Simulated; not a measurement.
# AgCl (Fm-3m): V_Cl, q = 0, part 2 of 2

Aim: the structure, spin and electronic states of V_Cl in AgCl (Fm-3m) with charge 0. The model is a cell of 54 host atoms with 1 Cl taken out.

Plane-wave PAW DFT, r2SCAN; relaxation and single points of a defect supercell.

So far: Set-up; Relaxing the atoms, r2SCAN.

**2. Relaxing the atoms, r2SCAN (continued)**

Level of this step: plane-wave PAW DFT, r2SCAN; relaxation of all atoms of a defect supercell; PAW set soft_1.

Step by step:

| step | energy less that of the first step (eV) | largest force component (eV/Å) |
| --- | --- | --- |
| 1 | 0.0000 | 0.2443 |
| 2 | -0.2187 | 0.1666 |
| 3 | -0.3331 | 0.1858 |
| 4 | -0.5935 | 0.3376 |
| 5 | -0.9200 | 0.3414 |
| 6 | -1.0998 | 0.2931 |
| 7 | -1.1659 | 0.0119 |
| 8 | -1.1659 | 0.0119 |

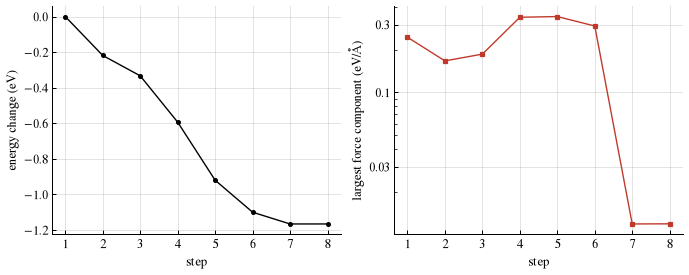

Energy and largest force along the relaxation.

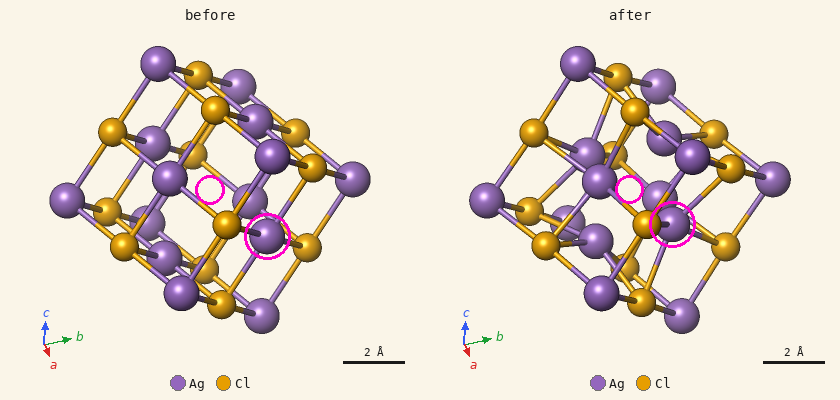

Before and after: the atoms that start within 5 Å of the centre. Ag50, which moves most, is ringed if it is among them. A ring with no atom in it marks the empty centre.

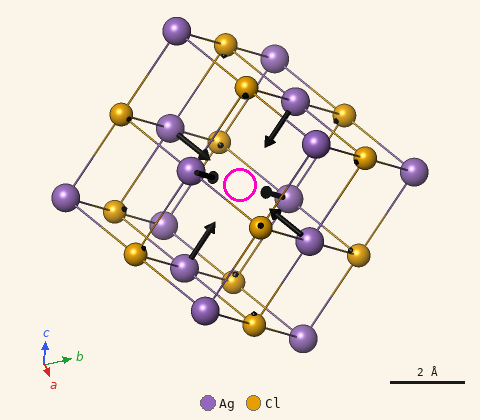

Displacements in the relaxation from the typed sites near the centre, exaggerated, the mean shift taken out; the longest in the cell stands for 0.72 Å. A ring marks the centre wherever it is empty.

The atoms that moved most (Å, from the sites as typed, ahead of the random displacement, the mean shift of all atoms taken out):

| atom | dx | dy | dz | length |
| --- | --- | --- | --- | --- |
| Ag50 | 0.000 | -0.002 | -0.721 | 0.721 |
| Ag28 | 0.007 | 0.006 | 0.710 | 0.710 |
| Ag32 | 0.002 | 0.700 | -0.003 | 0.700 |
| Ag46 | -0.005 | -0.693 | -0.007 | 0.693 |
| Ag44 | 0.688 | 0.006 | 0.000 | 0.688 |
| Ag34 | -0.683 | -0.003 | -0.002 | 0.683 |
| Cl29 | -0.061 | -0.056 | -0.001 | 0.083 |
| Cl22 | 0.058 | 0.003 | 0.054 | 0.079 |

The largest force component ends at 0.0119 eV/Å, within the tolerance of 0.02 eV/Å. The energy fell by 1.17 eV, counted from the randomly displaced start.

The atoms nearest to the centre after the run:

| atom | distance (Å) |
| --- | --- |
| Ag28 | 2.055 |
| Ag50 | 2.060 |
| Ag32 | 2.074 |
| Ag46 | 2.079 |
| Ag34 | 2.086 |
| Ag44 | 2.089 |
| Cl29 | 3.835 |
| Cl22 | 3.839 |
| Cl16 | 3.846 |
| Cl12 | 3.849 |
| Cl10 | 3.852 |
| Cl26 | 3.853 |
| Cl45 | 3.857 |
| Cl39 | 3.859 |
| Cl43 | 3.861 |
| Cl33 | 3.862 |

**3. Levels and charges at this geometry**

The relaxed structure is kept and the sampling changed to a 2×2×2 shifted mesh. This run also reports how far each state near the gap is spread, and the spin density at the nuclei.

The sampling is now a 2×2×2 shifted mesh.

Input file q0_M1.point/input.yaml:

```yaml
crystal:
  checkpoint: "../q0_M1.relax.run"
  host: checkpoint
basis:
  ecutwfc: 500
  xc_grid: 2
hamiltonian:
  xc: r2scan
  pseudopotentials: { kind: paw, paw: { folder: soft_1 } }
kpoints:
  mp_grid: { grid: [2, 2, 2], shift: [0.5, 0.5, 0.5] }
magnetization:
  spin_polarized: true
  initial_magnetization: 1
  spin_locking: { lock_magnetization: hard }
scf:
  occupations: { method: fermi_dirac, width: 0.01 }
  max_iter: 60
output:
  forces: true
  eigenvalues: true
  charged_corrections:
    epsilon: 5.33
    static_epsilon: 16.41
    defect_position: [0.5, 0.5, 0.5]
  eigenstates: { localisation: true }
  populations: true
  efg: {}
  band_densities: [{ bands: [v1, v1] }, { bands: [c1, c1] }]
  write_density: true
  write_potential: true
  volumetric_format: npy
checkpoint:
  read: "../q0_M1.relax.run"
  write: "../q0_M1.point.run"
  compress: false
  write_wavefunctions: false
  write_every: 100000
```

Started as:

```console
$ dft run input.yaml --threads 4 --pin off --max-ram 15073MiB --backend cpu --events-out ev --progress --plain --runs-dir out
```

Numbers of over 12 decimals in the logs are rounded to 6 here.

The log of the run:

```text
[...]
crystal.checkpoint: the structure is that of <dir>, a `relax` run, at its step 8: its result, under r2scan at a charge of 0 e; 53 atoms read, 0 with a starting moment; crystal.structure_sha256 for this input is
Ag: output.efg is read without spin–orbit coupling, which moves field gradients at and beside such atoms by some per cent and up to a factor of two; PAW files take it under magnetization.noncollinear and magnetization.spin_orbit
[...]
Crystal: 53 atoms, lattice volume = 1151.026 Å³
Basis set: ecut = 500 eV, 29123 PW (Γ), exchange–correlation on 180×180×180 points (8 copies of the dense FFT grid, shifted against one another)
Bands: 418, of which v1, the nominal top of the filled ones, is band 348 counted from 1 (347 counted from 0)
Symmetry: 1 space group operations
[...]
k-points: 4 of 8 (time reversal used)
[...]
Stability of the state it starts from, as read at its close in the collinear treatment: not read, because the mixer in use, unlike msr1, does not test its closes by its own steps (another_mixer); its run was given moments
Starting moments: Σ|m| = 1 μB on 53 of 53 sites; this step starts from the density that it was given
[...]
SCF iter  10: F=-233511.846529 eV  HF=-233511.846529 eV  |F-HF|=1.85e-8  |Δ(HF+E_count)|=   2.04e-8  Δρ=7.46e-7 (↑7.32e-7 ↓7.46e-7)  dr2=1.77e-8  dr2_τ=2.18e-10  dr2_m=5.54e-10  M=1.000 μB ∫|m|=1.094 μB  ethr=1.03e-11  ⟨swp⟩=8.0  Hψ=19032  notcnv=0
SCF 1 converged in 10 iterations: F = -233511.846529 eV  dr2 = 1.77e-8
[...]
this state was not tested for a lower state beside it, because the mixer in use, unlike msr1, does not test its closes by its own steps (another_mixer; see scf.mixing.algorithm and scf.lower_state_search)
SCF converged after 10 iterations
Magnetization: 1.0000 μB (348.0000 up, 347.0000 down)
Absolute magnetization: 1.1340 μB (∫|ρ↑−ρ↓|, with the PAW one-centre terms)
[...]
Per-site moments (μB) at R_I (Å): [(0.00154767, 1.148125), (0.00255833, 1.139193), (0.0069833, 1.139145), [... 50 left out ...]
Free energy (F): -233511.846529 eV
[...]
Internal energy: -233511.846528 eV  (E = F + TS)
E sigma→0 (E₀):  -233511.846528 eV
Entropy (-TS):   -0.000000 eV (-0.000 meV/atom)
Fermi energy:    7.693959 (↑ 8.727705, ↓ 7.551150) eV
[...]
--- Forces (eV/Å), atoms counted from 1 ---
  atom   1  Ag     0.00433718     0.00168295    -0.00170749
  atom   2  Cl     0.00627402     0.00342522     0.00767014
  [... 9 atoms left out ...]
  atom  12  Cl     0.00606341    -0.00158535    -0.00760486
  [... 3 atoms left out ...]
  atom  16  Cl     0.00615920     0.00020391     0.00388430
  [... 5 atoms left out ...]
  atom  22  Cl    -0.00566368    -0.00036911    -0.01832902
  [... 5 atoms left out ...]
  atom  28  Ag    -0.00988279    -0.00570658     0.03780653
  atom  29  Cl     0.00796152     0.01219793    -0.00016818
  [... 2 atoms left out ...]
  atom  32  Ag    -0.00679954     0.03668124     0.00011523
  [... 1 atom left out ...]
  atom  34  Ag    -0.03755581     0.00707639     0.00471902
  [... 9 atoms left out ...]
  atom  44  Ag     0.03729442    -0.01037676    -0.00405407
  [... 1 atom left out ...]
  atom  46  Ag     0.00881093    -0.03717705     0.00334536
  [... 3 atoms left out ...]
  atom  50  Ag     0.00611749     0.00525790    -0.03500924
  [... 3 atoms left out ...]
  max |Σ_I F_I| component: 1.42e-2 eV/Å
--- PAW observables at the nuclei: V_zz in 10²¹ V/m², potentials from the cell's mean, atoms counted from 1 ---
  [... 22 lines on atoms farther from the defect left out ...]
  atom  12  Cl V_zz =    +4.777553   η = 0.7130   by run symmetry: allowed
            electrostatic potential = -1777.024943 V   contact ρ = 24242.797868 e/Å³   contact ρ_s (e/Å³): all electrons +0.206311, valence +0.194124
  [... 6 lines on atoms farther from the defect left out ...]
  atom  16  Cl V_zz =    +4.885542   η = 0.6685   by run symmetry: allowed
[...]
atom  22  Cl V_zz =    +4.943653   η = 0.6680   by run symmetry: allowed
[...]
atom  28  Ag V_zz =    +4.234728   η = 0.0825   by run symmetry: allowed
[...]
atom  29  Cl V_zz =    +5.054984   η = 0.6419   by run symmetry: allowed
[...]
atom  32  Ag V_zz =    +4.293143   η = 0.0823   by run symmetry: allowed
[...]
atom  34  Ag V_zz =    +4.341319   η = 0.1007   by run symmetry: allowed
[...]
atom  44  Ag V_zz =    +4.355670   η = 0.0461   by run symmetry: allowed
[...]
atom  46  Ag V_zz =    +4.272746   η = 0.1321   by run symmetry: allowed
[...]
atom  50  Ag V_zz =    +4.201972   η = 0.0227   by run symmetry: allowed
[...]
--- Band table (eV; the first three rows and the last of 8) ---
[...]
[... further k-points left out ...]
--- Löwdin populations: 53 sites ---
  site symbol       q [e]    m [muB]
     0     Ag     18.4040     0.0012
     1     Cl      7.5241     0.0026
  [... 9 atoms left out ...]
    11     Cl      7.5256     0.0310
  [... 3 atoms left out ...]
    15     Cl      7.5248     0.0328
  [... 5 atoms left out ...]
    21     Cl      7.5252     0.0325
  [... 5 atoms left out ...]
    27     Ag     18.4750     0.0664
    28     Cl      7.5243     0.0336
  [... 2 atoms left out ...]
    31     Ag     18.4733     0.0662
  [... 1 atom left out ...]
    33     Ag     18.4712     0.0655
  [... 9 atoms left out ...]
    43     Ag     18.4715     0.0657
  [... 1 atom left out ...]
    45     Ag     18.4729     0.0659
  [... 3 atoms left out ...]
    49     Ag     18.4760     0.0670
  [... 3 atoms left out ...]
  spilling = 0.003030 (of n_electrons = 695.000000)
--- Band densities, each state counted as filled ---
  window                                       electrons  max residual (eV)  cut levels
  bands: [v1, v1]                    1.000000 + 1.000000             3.4e-4           0
  bands: [c1, c1]                    1.000000 + 1.000000             3.2e-4           0
```

The job ended after 9.2 min (4 threads of Arm Neoverse V2, shared host; peak memory 11 GiB; 37 min of CPU time).

Reading the cycles: dr2 is the Hartree energy of the density residual (eV), the measure of convergence; HF is the Harris–Foulkes estimate of the energy, which meets the free energy F at convergence.

Under r2SCAN at a 2×2×2 shifted mesh the largest force component on this structure is 0.04 eV/Å.

States next to the filling edge at the first k-point, on the run's own zero (eigenstates.tsv). The participation number counts the atoms that a state is spread over, of 53; bands count from 0.

| spin | band | energy (eV) | occupation | participation | largest share on | share |
| --- | --- | --- | --- | --- | --- | --- |
| down | 341 | 7.279 | 1.00 | 39.7 | Ag11 | 0.04 |
| down | 342 | 7.358 | 1.00 | 36.1 | Ag52 | 0.05 |
| down | 343 | 7.360 | 1.00 | 36.3 | Ag27 | 0.05 |
| down | 344 | 7.382 | 1.00 | 40.2 | Ag15 | 0.04 |
| down | 345 | 7.418 | 1.00 | 36.6 | Ag52 | 0.04 |
| down | 346 | 7.419 | 1.00 | 36.5 | Ag27 | 0.04 |
| down | 347 | 7.675 | 0.00 | 19.1 | Ag44 | 0.09 |
| down | 348 | 9.774 | 0.00 | 49.9 | Ag27 | 0.03 |
| down | 349 | 10.702 | 0.00 | 28.5 | Ag32 | 0.07 |
| down | 350 | 10.959 | 0.00 | 14.2 | Ag46 | 0.15 |
| down | 351 | 10.967 | 0.00 | 14.3 | Ag28 | 0.12 |
| up | 342 | 7.348 | 1.00 | 35.8 | Ag52 | 0.05 |
| up | 343 | 7.349 | 1.00 | 36.2 | Ag27 | 0.05 |
| up | 344 | 7.372 | 1.00 | 39.8 | Ag15 | 0.04 |
| up | 345 | 7.409 | 1.00 | 36.4 | Ag52 | 0.04 |
| up | 346 | 7.411 | 1.00 | 36.1 | Ag27 | 0.04 |
| up | 347 | 7.463 | 1.00 | 21.4 | Ag34 | 0.08 |
| up | 348 | 9.733 | 0.00 | 49.8 | Ag27 | 0.03 |
| up | 349 | 10.621 | 0.00 | 25.9 | Ag32 | 0.07 |
| up | 350 | 10.838 | 0.00 | 13.4 | Ag46 | 0.15 |
| up | 351 | 10.846 | 0.00 | 13.4 | Ag28 | 0.13 |
| up | 352 | 11.259 | 0.00 | 33.9 | Ag42 | 0.06 |

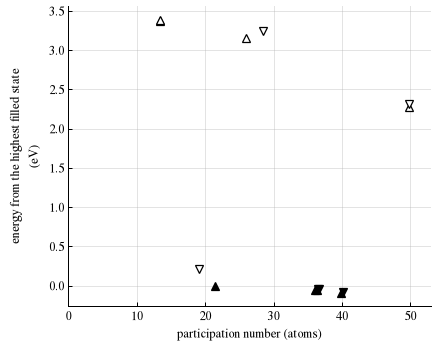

States next to the filling edge at the first k-point: energy against spread. Filled marks are occupied, open marks empty; triangles up and down are the spins.

Löwdin populations of the atoms near the centre, and their excess over far atoms of the same element, which can also hold differences between inequivalent host sites (the log counts sites from 0):

| atom | distance from the centre (Å) | electrons | excess |
| --- | --- | --- | --- |
| Ag28 | 2.05 | 18.475 | 0.085 |
| Ag50 | 2.06 | 18.476 | 0.086 |
| Ag32 | 2.07 | 18.473 | 0.084 |
| Ag46 | 2.08 | 18.473 | 0.083 |
| Ag34 | 2.09 | 18.471 | 0.082 |
| Ag44 | 2.09 | 18.471 | 0.082 |
| Cl29 | 3.83 | 7.524 | -0.011 |
| Cl22 | 3.84 | 7.525 | -0.010 |

The largest moments in the atoms' spheres: Ag34 0.04, Ag44 0.04, Ag32 0.04, Ag46 0.04, Ag50 0.04, Ag28 0.04 μB.

Isotropic hyperfine couplings from the contact spin densities (Fermi contact term with core polarisation, no dipolar part), the largest:

| atom | isotope | distance from the centre (Å) | contact spin density (e/Å³) | A (MHz) |
| --- | --- | --- | --- | --- |
| Ag50 | 107Ag | 2.06 | 4.99 | -134.5 |
| Ag28 | 107Ag | 2.05 | 4.89 | -131.7 |
| Ag32 | 107Ag | 2.07 | 4.80 | -129.4 |
| Ag46 | 107Ag | 2.08 | 4.75 | -128.0 |
| Ag44 | 107Ag | 2.09 | 4.68 | -126.0 |
| Ag34 | 107Ag | 2.09 | 4.64 | -124.9 |
| Cl29 | 35Cl | 3.83 | 0.225 | 14.6 |
| Cl16 | 35Cl | 3.85 | 0.219 | 14.2 |
| Cl22 | 35Cl | 3.84 | 0.217 | 14.1 |
| Cl26 | 35Cl | 3.85 | 0.214 | 13.9 |

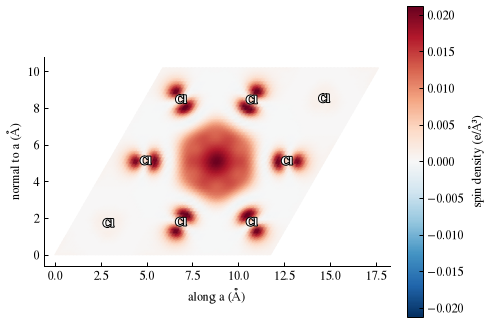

Spin density in the ac plane at fractional y = 0.500, through the centre, with atoms of Cl within 0.45 Å of it.

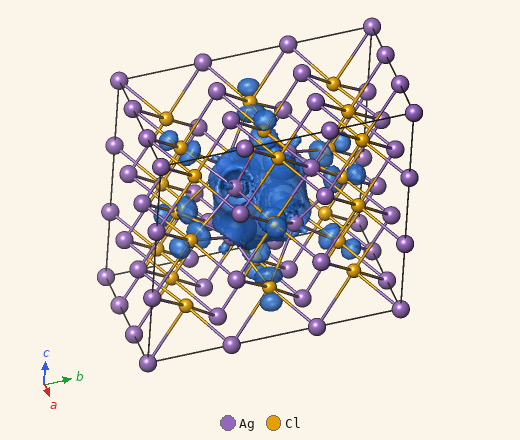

Surface of spin density = 0.0088 e/Å³, which holds about 50 % of the integral of its size. Bonds to atoms that aren't drawn are left out.

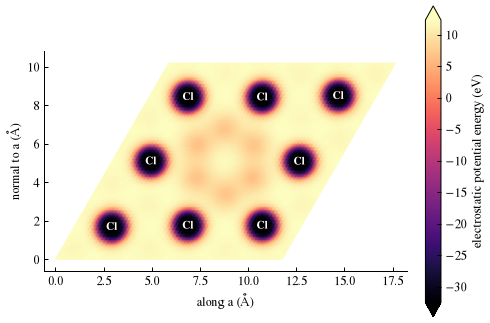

Electrostatic potential energy in the ac plane at fractional y = 0.500, through the centre, with atoms of Cl within 0.45 Å of it. With pseudopotentials it is smooth inside the atoms' cores, unlike the true potential.

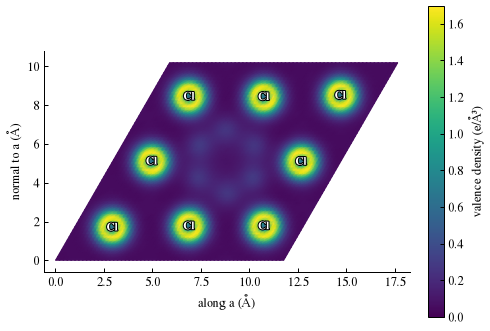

Valence density in the ac plane at fractional y = 0.500, through the centre, with atoms of Cl within 0.45 Å of it. It is the smooth field of the valence electrons, not physical close to the nuclei.

From the caveats of place-levels on the r2SCAN run of this state at a 2×2×2 shifted mesh, each cut to its opening words:

- charge 0 (1 μB): its alignment with the host at atomic sites is doubtful: the cell is too small to show whether the defect's potential has decayed: take a larger one
- charge 0 (1 μB): its moments are held at its close (magnetization.spin_locking), by a field of 0.019 eV a Bohr magneton, and its energy and levels are of the state that this [...]
- charge 0 (1 μB): flagged: stability check not made

**4. What came out**

```
charge                                                                 : 0
total moment                                                           : 1.00 μB, locked in the input
energy gained in the first finished relaxation of this state as set up : 1.17 eV, from the randomly displaced start
largest displacement from the ideal sites                              : 0.72 Å
atoms nearest to the centre                                            : Ag 2.05, Ag 2.06, Ag 2.07, Ag 2.08, Ag 2.09, Ag 2.09 Å
states at the filling edge                                             : highest filled above lowest empty
largest moment in an atom's sphere                                     : 0.04 μB on Ag34; 5 others come within a tenth of that
```

**Reading.** At charge 0 the cell relaxes by 1.17 eV from its start (a figure that depends in part on that start) in its first finished relaxation; after the last one (r2SCAN) atoms stand up to 0.72 Å from the ideal sites. place-levels (r2SCAN) holds charge 0 at 1 μB, and puts (+1/0) at 0.54 eV (no change of the lowest state) and (0/−1) at 0.13 eV (no change of the lowest state) above the valence top, with a gap of 1.47 eV. The energy fell by 1.166 eV from the randomly displaced start; against the sites as typed, Ag50 ends farthest off, by 0.72 Å, once the mean shift is taken out. Under r2SCAN at a 2×2×2 shifted mesh, the highest filled level lies above the lowest empty one, over k-points or spin channels, under a smearing of 0.01 eV. What this leaves open: r2SCAN makes the gap too small and tends to spread out bound carriers; spin–orbit coupling, which can matter with heavy atoms, is left out.

[Logs are printed without paths, hosts, clocks, repeated set-up lines and the standing remarks that a program may print on its own settings, such as how far it seeks lower states.]

[Hosts, paths, dates, database ids (printed as entryN), source tags and the programs' standing remarks are cut or masked in the printed files.]

[A defect's name tells the site on which it was built; relaxed atoms can leave that site.]

[For some hosts the program warned that the k-mesh of the response run may be too coarse for force constants and the static dielectric constant; such warnings are not shown here.]
